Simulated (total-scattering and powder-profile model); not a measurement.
# Al₂O₃: G(r) from the crystal structure

Corundum (Al₂O₃), trigonal, space group R3̄c (No. 167), a = 4.761 Å and c = 12.996 Å. The reduced pair distribution function G(r) below was computed from this structure for X-rays, with data up to Q = 20 Å⁻¹.

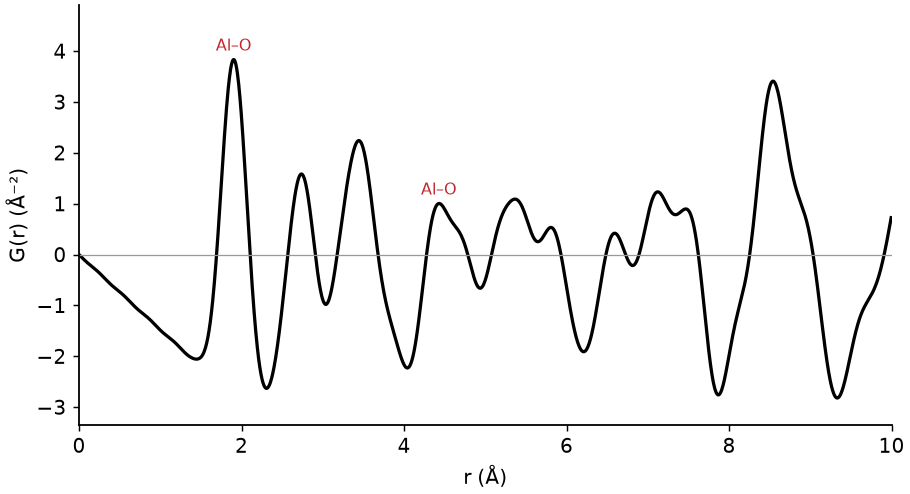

The first peak, at 1.90 Å, comes from Al–O pairs: in the structure Al has six O neighbours at 1.85 to 1.97 Å. Next come O–O pairs at 2.53 to 2.73 Å, Al–Al pairs at 2.66 Å and Al–Al pairs at 2.79 Å. With X-rays a pair counts by the product of its electrons: Al–Al weighs 2.6 times as much as O–O. Below the first distance there are no pairs, so G(r) falls along −4πρ₀r, here with ρ₀ = 0.118 atoms/Å³.
